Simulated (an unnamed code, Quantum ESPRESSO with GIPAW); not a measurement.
# Solid-state NMR of SiO2 (Cristobalite) by GIPAW

What would the 29Si NMR spectrum of SiO2 (Cristobalite) look like, and which site gives which line?

Method: DFT, PBEsol, plane-wave PAW (pslibrary 1.0.0 recipes), scalar-relativistic, GIPAW; a patched development version of the program, in Quantum ESPRESSO with GIPAW 8.0dev (patched build).

## 1. Starting point

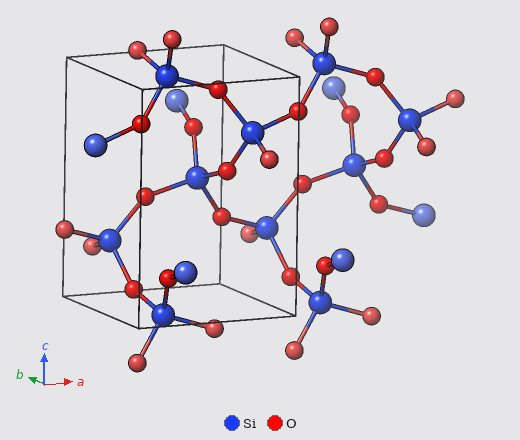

The cell as given, slightly off an axis (silicon blue, oxygen red). 2×1×1 cells are drawn. Some periodic images of atoms are drawn too.

The cell is an entry of the Crystallography Open Database; it need not be the form that is stable at ambient conditions.

This structure had its atoms relaxed beforehand (DFT, PBEsol, plane-wave PAW (pslibrary 1.0.0 recipes), Quantum ESPRESSO with GIPAW), starting from the database entry, since shieldings follow bond lengths closely.

## 2. Self-consistent run

The shielding is a linear response of the occupied states, which this run provides. It is converged far beyond what an energy needs, since the response uses the wavefunctions themselves. No empty states are asked for: the response is solved without them. The mesh has a spacing of 0.32 Å⁻¹ at most. The PAW files were made with ld1.x from the pslibrary 1.0.0 recipes, with GIPAW reconstruction switched on.

Input file scf.in:

```
&control
  calculation = 'scf'
  prefix = 'x'
  outdir = './tmp/'
  pseudo_dir = './'
/
&system
  ibrav = 0
  nat = 12
  ntyp = 2
  ecutwfc = 55
  ecutrho = 330
  nbnd = 32
/
&electrons
  conv_thr = 1.0d-10
  mixing_beta = 0.7
  electron_maxstep = 100
/
ATOMIC_SPECIES
  Si 28.085 Si.pbesol-n-kjpaw_psl.1.0.0-gipaw.UPF
  O 15.999 O.pbesol-n-kjpaw_psl.1.0.0-gipaw.UPF
CELL_PARAMETERS angstrom
  4.98200000 0.00000000 0.00000000
  0.00000000 4.98200000 0.00000000
  0.00000000 0.00000000 6.96300000
ATOMIC_POSITIONS crystal
  Si 0.80265192 0.19734808 0.75000000
  Si 0.69734808 0.69734808 0.50000000
  Si 0.19734808 0.80265192 0.25000000
  Si 0.30265192 0.30265192 -0.00000000
  O 0.11090152 0.23807422 0.81785139
  O 0.26192578 0.61090152 0.06785139
  O 0.88909848 0.76192578 0.31785139
  O 0.73807422 0.38909848 0.56785139
  O 0.61090152 0.26192578 0.93214861
  O 0.76192578 0.88909848 0.68214861
  O 0.38909848 0.73807422 0.43214861
  O 0.23807422 0.11090152 0.18214861
K_POINTS automatic
  4 4 3 1 1 1
```

Launch:

```console
mpirun -np 4 pw.x -nk 4 -in scf.in > scf.out
```

Output:

```text
using ibrav=0 with symmetry is DISCOURAGED, use correct ibrav instead

     bravais-lattice index     =            0
     lattice parameter (alat)  =       9.4146  a.u.
     unit-cell volume          =    1166.2736 (a.u.)^3
     number of atoms/cell      =           12
     number of atomic types    =            2
     number of electrons       =        64.00
     number of Kohn-Sham states=           32
     kinetic-energy cutoff     =      55.0000  Ry
     charge density cutoff     =     330.0000  Ry
     scf convergence threshold =      1.0E-10
     mixing beta               =       0.7000
     number of iterations used =            8  plain     mixing
     Exchange-correlation= SLA-PW-PSX-PSC
                           (   1   4  10   8   0   0   0)
[...]
Si                4.00    28.08500     Si( 1.00)
     O                 6.00    15.99900     O ( 1.00)

      8 Sym. Ops. (no inversion) found ( 6 have fractional translation)
[...]
number of k points=     6
[...]
Dense  grid:   118037 G-vectors     FFT dimensions: (  60,  60,  80)

     Smooth grid:    64307 G-vectors     FFT dimensions: (  48,  48,  64)

     Check: negative core charge=   -0.000003

     Initial potential from superposition of free atoms

     starting charge      63.9978, renormalised to      64.0000
     Starting wfcs are   48 randomized atomic wfcs

     Self-consistent Calculation

     iteration #  1     ecut=    55.00 Ry     beta= 0.70
     Davidson diagonalization with overlap
     ethr =  1.00E-02,  avg # of iterations =  2.0

     total energy              =    -510.45775310 Ry
     estimated scf accuracy    <       3.76225377 Ry

     iteration #  2     ecut=    55.00 Ry     beta= 0.70
     Davidson diagonalization with overlap
     ethr =  5.88E-03,  avg # of iterations =  6.8

     total energy              =    -512.85991311 Ry
     estimated scf accuracy    <       1.52023274 Ry

     iteration #  3     ecut=    55.00 Ry     beta= 0.70
     Davidson diagonalization with overlap
     ethr =  2.38E-03,  avg # of iterations =  2.3

     total energy              =    -512.78836549 Ry
     estimated scf accuracy    <       0.44477574 Ry

[...]
total energy              =    -513.18881767 Ry
[...]
iteration # 48     ecut=    55.00 Ry     beta= 0.70
     Davidson diagonalization with overlap
     ethr =  3.53E-13,  avg # of iterations = 25.5

     total energy              =    -513.18881768 Ry
     estimated scf accuracy    <          6.6E-10 Ry

     iteration # 49     ecut=    55.00 Ry     beta= 0.70
     Davidson diagonalization with overlap
     ethr =  3.53E-13,  avg # of iterations =  5.2

     End of self-consistent calculation
     [one-electron energies left out]

!    total energy              =    -513.18881768 Ry
     total all-electron energy =     -3517.615794 Ry
     estimated scf accuracy    <          2.9E-11 Ry

     The total energy is the sum of the following terms:
     one-electron contribution =    -174.43205376 Ry
     hartree contribution      =     120.30858883 Ry
     xc contribution           =     -84.77263141 Ry
     ewald contribution        =    -162.71792314 Ry
     one-center paw contrib.   =    -211.57479820 Ry

     convergence has been achieved in  49 iterations
[...]
JOB DONE.
```

Wall time 2.2 min (4 MPI ranks of Arm Neoverse V1, shared host); peak memory 0.95 GiB.

It converged in 49 cycles to an estimated accuracy of 3e-11 Ry, on 6 irreducible k-points.

## 3. GIPAW: job nmr

The job finds the current that a weak uniform field induces (applied as a long wave, q_gipaw) and the field that this current makes at each nucleus. On atoms with p or d valence electrons much of the paramagnetic part arises close to the nucleus, where the PAW partial waves rebuild the true states. pawproj makes the reconstruction use the PAW data sets' own projectors.

Input file nmr.in:

```
&inputgipaw
  job = 'nmr'
  prefix = 'x'
  tmp_dir = './tmp/'
  restart_mode = 'from_scratch'
  verbosity = 'low'
  q_gipaw = 0.01
  spline_ps = .true.
  conv_threshold = 1.0d-11
  use_nmr_macroscopic_shape = .false.
  pawproj(1) = .true.
  pawproj(2) = .true.
/
```

Launch:

```console
mpirun -np 4 gipaw.x -in nmr.in > nmr.out
```

Output:

```text
[banner, memory and clock lines left out]
[a note of our patched build left out]

     Parallelizing q-star over 1 images

     IMPORTANT: XC functional enforced from input :
     Exchange-correlation= PBESOL
                           (   1   4  10   8   0   0   0)
     Any further DFT definition will be discarded
     Please, verify this is what you really want

     Check: negative core charge=   -0.000003
[...]
alpha_pv=     38.2853 eV

     spline_ps is .false., expect some extrapolation errors

     q-space interpolation up to    66.00 Rydberg

     GIPAW job: nmr
     NMR macroscopic correction: no
[...]
Computing the magnetic susceptibility     isolve=0    ethr=  0.1000E-10
     Starting from scratch
     k-point #    1 of     6      pool #  1    cpu time:       1.2
[...]
End of magnetic susceptibility calculation

     f-sum rule (1st term):
           -60.2900          0.0000          0.0000
             0.0000        -60.2900          0.0000
             0.0000          0.0000        -60.2940

     f-sum rule (2nd term):
            -1.3851          0.0000          0.0000
             0.0000         -1.3851          0.0000
             0.0000          0.0000         -1.3819

     f-sum rule (should be   -61.6726):
           -61.6752          0.0000          0.0000
             0.0000        -61.6752          0.0000
             0.0000          0.0000        -61.6759

[... susceptibilities left out ...]
     Contributions to the NMR chemical shifts: -------------------------------

     Macroscopic shape contribution in ppm:                    0.00
             0.0000          0.0000          0.0000
             0.0000          0.0000          0.0000
             0.0000          0.0000          0.0000

     Core contribution in ppm:

     Atom  1  Si  pos: (  0.802652  0.197348  1.048224)  core sigma:         836.91
     Atom  2  Si  pos: (  0.697348  0.697348  0.698816)  core sigma:         836.91
     Atom  3  Si  pos: (  0.197348  0.802652  0.349408)  core sigma:         836.91
     Atom  4  Si  pos: (  0.302652  0.302652  0.000000)  core sigma:         836.91
     Atom  5  O   pos: (  0.110902  0.238074  1.143055)  core sigma:         270.50
     Atom  6  O   pos: (  0.261926  0.610902  0.094831)  core sigma:         270.50
     Atom  7  O   pos: (  0.889098  0.761926  0.444239)  core sigma:         270.50
     Atom  8  O   pos: (  0.738074  0.389098  0.793647)  core sigma:         270.50
     Atom  9  O   pos: (  0.610902  0.261926  1.302800)  core sigma:         270.50
     Atom 10  O   pos: (  0.761926  0.889098  0.953392)  core sigma:         270.50
     Atom 11  O   pos: (  0.389098  0.738074  0.603984)  core sigma:         270.50
     Atom 12  O   pos: (  0.238074  0.110902  0.254577)  core sigma:         270.50

     Bare contribution in ppm:

     Atom  1  Si  pos: (  0.802652  0.197348  1.048224)  bare sigma:         -26.37
[...]
Atom  2  Si  pos: (  0.697348  0.697348  0.698816)  bare sigma:         -26.37
[...]
Atom  3  Si  pos: (  0.197348  0.802652  0.349408)  bare sigma:         -26.37
[...]
Atom  4  Si  pos: (  0.302652  0.302652  0.000000)  bare sigma:         -26.37
[...]
Atom  5  O   pos: (  0.110902  0.238074  1.143055)  bare sigma:          59.88
[...]
Atom  6  O   pos: (  0.261926  0.610902  0.094831)  bare sigma:          59.88
[...]
Atom  7  O   pos: (  0.889098  0.761926  0.444239)  bare sigma:          59.88
[...]
Atom  8  O   pos: (  0.738074  0.389098  0.793647)  bare sigma:          59.88
[...]
Atom  9  O   pos: (  0.610902  0.261926  1.302800)  bare sigma:          59.88
[...]
Atom 10  O   pos: (  0.761926  0.889098  0.953392)  bare sigma:          59.88
[...]
Atom 11  O   pos: (  0.389098  0.738074  0.603984)  bare sigma:          59.88
[...]
Atom 12  O   pos: (  0.238074  0.110902  0.254577)  bare sigma:          59.88
[...]
Diamagnetic contribution in ppm:

     Atom  1  Si  pos: (  0.802652  0.197348  1.048224)  dia sigma:           1.87
[...]
Atom  2  Si  pos: (  0.697348  0.697348  0.698816)  dia sigma:           1.87
[...]
Atom  3  Si  pos: (  0.197348  0.802652  0.349408)  dia sigma:           1.87
[...]
Atom  4  Si  pos: (  0.302652  0.302652  0.000000)  dia sigma:           1.87
[...]
Atom  5  O   pos: (  0.110902  0.238074  1.143055)  dia sigma:          18.49
[...]
Atom  6  O   pos: (  0.261926  0.610902  0.094831)  dia sigma:          18.49
[...]
Atom  7  O   pos: (  0.889098  0.761926  0.444239)  dia sigma:          18.49
[...]
Atom  8  O   pos: (  0.738074  0.389098  0.793647)  dia sigma:          18.49
[...]
Atom  9  O   pos: (  0.610902  0.261926  1.302800)  dia sigma:          18.49
[...]
Atom 10  O   pos: (  0.761926  0.889098  0.953392)  dia sigma:          18.49
[...]
Atom 11  O   pos: (  0.389098  0.738074  0.603984)  dia sigma:          18.49
[...]
Atom 12  O   pos: (  0.238074  0.110902  0.254577)  dia sigma:          18.49
[...]
Paramagnetic contribution in ppm:

     Atom  1  Si  pos: (  0.802652  0.197348  1.048224)  para sigma:        -382.27
[...]
Atom  2  Si  pos: (  0.697348  0.697348  0.698816)  para sigma:        -382.27
[...]
Atom  3  Si  pos: (  0.197348  0.802652  0.349408)  para sigma:        -382.27
[...]
Atom  4  Si  pos: (  0.302652  0.302652  0.000000)  para sigma:        -382.27
[...]
Atom  5  O   pos: (  0.110902  0.238074  1.143055)  para sigma:          64.34
[...]
Atom  6  O   pos: (  0.261926  0.610902  0.094831)  para sigma:          64.34
[...]
Atom  7  O   pos: (  0.889098  0.761926  0.444239)  para sigma:          64.34
[...]
Atom  8  O   pos: (  0.738074  0.389098  0.793647)  para sigma:          64.34
[...]
Atom  9  O   pos: (  0.610902  0.261926  1.302800)  para sigma:          64.34
[...]
Atom 10  O   pos: (  0.761926  0.889098  0.953392)  para sigma:          64.34
[...]
Atom 11  O   pos: (  0.389098  0.738074  0.603984)  para sigma:          64.34
[...]
Atom 12  O   pos: (  0.238074  0.110902  0.254577)  para sigma:          64.34
[...]
Paramagnetic US occ-occ contribution in ppm:

     Atom  1  Si  pos: (  0.802652  0.197348  1.048224)  para_oo sigma:          -3.54
[...]
Atom  2  Si  pos: (  0.697348  0.697348  0.698816)  para_oo sigma:          -3.54
[...]
Atom  3  Si  pos: (  0.197348  0.802652  0.349408)  para_oo sigma:          -3.54
[...]
Atom  4  Si  pos: (  0.302652  0.302652  0.000000)  para_oo sigma:          -3.54
[...]
Atom  5  O   pos: (  0.110902  0.238074  1.143055)  para_oo sigma:          -2.18
[...]
Atom  6  O   pos: (  0.261926  0.610902  0.094831)  para_oo sigma:          -2.18
[...]
Atom  7  O   pos: (  0.889098  0.761926  0.444239)  para_oo sigma:          -2.18
[...]
Atom  8  O   pos: (  0.738074  0.389098  0.793647)  para_oo sigma:          -2.18
[...]
Atom  9  O   pos: (  0.610902  0.261926  1.302800)  para_oo sigma:          -2.18
[...]
Atom 10  O   pos: (  0.761926  0.889098  0.953392)  para_oo sigma:          -2.18
[...]
Atom 11  O   pos: (  0.389098  0.738074  0.603984)  para_oo sigma:          -2.18
[...]
Atom 12  O   pos: (  0.238074  0.110902  0.254577)  para_oo sigma:          -2.18
[...]
Paramagnetic US L_R Q_R contribution in ppm:

     Atom  1  Si  pos: (  0.802652  0.197348  1.048224)  para_lq sigma:           2.08
[...]
Atom  2  Si  pos: (  0.697348  0.697348  0.698816)  para_lq sigma:           2.08
[...]
Atom  3  Si  pos: (  0.197348  0.802652  0.349408)  para_lq sigma:           2.08
[...]
Atom  4  Si  pos: (  0.302652  0.302652  0.000000)  para_lq sigma:           2.08
[...]
Atom  5  O   pos: (  0.110902  0.238074  1.143055)  para_lq sigma:        -202.71
[...]
Atom  6  O   pos: (  0.261926  0.610902  0.094831)  para_lq sigma:        -202.71
[...]
Atom  7  O   pos: (  0.889098  0.761926  0.444239)  para_lq sigma:        -202.71
[...]
Atom  8  O   pos: (  0.738074  0.389098  0.793647)  para_lq sigma:        -202.71
[...]
Atom  9  O   pos: (  0.610902  0.261926  1.302800)  para_lq sigma:        -202.71
[...]
Atom 10  O   pos: (  0.761926  0.889098  0.953392)  para_lq sigma:        -202.71
[...]
Atom 11  O   pos: (  0.389098  0.738074  0.603984)  para_lq sigma:        -202.71
[...]
Atom 12  O   pos: (  0.238074  0.110902  0.254577)  para_lq sigma:        -202.71
[...]
Total NMR chemical shifts in ppm: ---------------------------------------
     (adopting the Simpson convention for anisotropy and asymmetry)-----------

     Atom  1  Si  pos: (  0.802652  0.197348  1.048224)  Total sigma:         428.68
           431.4754          1.3291         -9.8321
             1.3291        431.4754         -9.8321
            11.1963         11.1963        423.0837

     Si      1    anisotropy:     -8.53    eta:    0.4839
[...]
Atom  2  Si  pos: (  0.697348  0.697348  0.698816)  Total sigma:         428.68
[... its tensor is left out ...]
     Atom  3  Si  pos: (  0.197348  0.802652  0.349408)  Total sigma:         428.68
[... its tensor is left out ...]
     Atom  4  Si  pos: (  0.302652  0.302652  0.000000)  Total sigma:         428.68
[... its tensor is left out ...]
     Atom  5  O   pos: (  0.110902  0.238074  1.143055)  Total sigma:         208.33
           238.5700         11.2548         37.8432
            10.1679        178.7736          7.4897
            38.1532          8.1448        207.6516

     O       5    anisotropy:     86.72    eta:    0.0937
[...]
Atom  6  O   pos: (  0.261926  0.610902  0.094831)  Total sigma:         208.33
[... its tensor is left out ...]
     Atom  7  O   pos: (  0.889098  0.761926  0.444239)  Total sigma:         208.33
[... its tensor is left out ...]
     Atom  8  O   pos: (  0.738074  0.389098  0.793647)  Total sigma:         208.33
[... its tensor is left out ...]
     Atom  9  O   pos: (  0.610902  0.261926  1.302800)  Total sigma:         208.33
[... its tensor is left out ...]
     Atom 10  O   pos: (  0.761926  0.889098  0.953392)  Total sigma:         208.33
[... its tensor is left out ...]
     Atom 11  O   pos: (  0.389098  0.738074  0.603984)  Total sigma:         208.33
[... its tensor is left out ...]
     Atom 12  O   pos: (  0.238074  0.110902  0.254577)  Total sigma:         208.33
[... its tensor is left out ...]
```

Elapsed: 4.8 min, on 4 MPI ranks; peak memory 0.53 GiB; 19 min of CPU time.

The f-sum rule is met to 0.0033 of 61.7 (0.005 %). Converged shieldings require that this miss be small, but a small miss does not prove them.

From the symmetric part of each tensor, with principal values σ11 ≤ σ22 ≤ σ33: σ_iso is their mean, the span is σ33 − σ11 and the skew 3(σ_iso − σ22)/span. (gipaw.x prints an anisotropy in another convention.)

```tsv
site	atom no.	atoms in cell	σ_iso (ppm)	span (ppm)	skew
Si	1	4	428.7	9.9	-0.44
O	5	8	208.3	89.4	0.88
```

The macroscopic shape term is switched off. For a spherical sample the valence susceptibility of this run would add about 7 ppm to every site, a rough estimate, since the susceptibility converges slowly and lacks part of the PAW terms. Differences within the crystal don't depend on it, but shieldings of different compounds can't be compared to better than a few ppm without it.

In this run the largest span is that of O (site symmetry 1), with principal values 176.7, 182.1 and 266.1 ppm.

(Continued in part 2 of 2.)

[Banner, clock, file and message-heading lines were taken out of the pw.x and gipaw.x logs.]

[Logs are printed without paths, hosts, clocks, repeated set-up lines and the standing remarks that a program may print on its own settings, such as how far it seeks lower states.]

[Hosts, paths, dates, database ids (printed as entryN), source tags and the programs' standing remarks are cut or masked in the printed files.]

[Where no reference line passes its bar on scatter, no shift is given, so a measured shift of this compound may stand uncompared.]
